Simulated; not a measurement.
# ε₂ of BaTiO₃: LDA, PBE and r²SCAN compared

BaTiO₃ in the cubic space group Pm3̄m, with a = 4.006 Å. The same cell was run with LDA, PBE and r²SCAN on 6 × 6 × 6 k-points, from independent transitions between the bands. The plot shows ε₂.

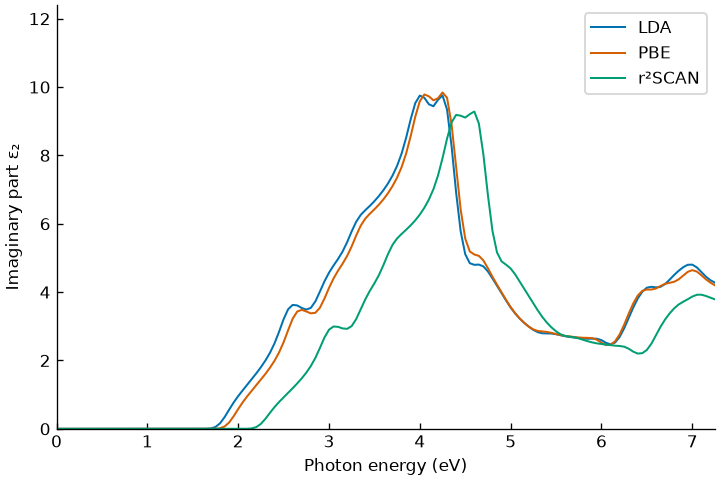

| functional | smallest vertical gap (eV) | ε∞ |
| --- | --- | --- |
| LDA | 1.82 | 7.04 |
| PBE | 1.91 | 6.84 |
| r²SCAN | 2.27 | 6.06 |

r²SCAN opens the widest vertical gap, 2.27 eV, 0.45 eV more than LDA, and has the lowest ε∞. Moved up by 0.35 eV, the curve of LDA stays within 12 % of the tallest peak from that of r²SCAN. Small bumps can be left over from the k-mesh. Excitons are missing, so measured absorption is stronger near its onset. Local fields are left out. All of these functionals as a rule give too small a gap.

As a pure bulk crystal this form is stable only at raised temperature.

Unless a measurement is named, the values are calculated.

Wall times of the underlying runs (SCF and optical response, BaTiO3, 5 atoms, k-mesh 6×6×6, dense mesh 6×6×6), all on 4 threads of Intel Xeon Platinum 8259CL at 2.50GHz (Skylake/Cascade Lake), shared host:

| level | cutoff | wall time |
| --- | --- | --- |
| PBE | 420 eV | 14 s |
| LDA | 420 eV | 14 s |
| r2SCAN | 500 eV | 19 s |
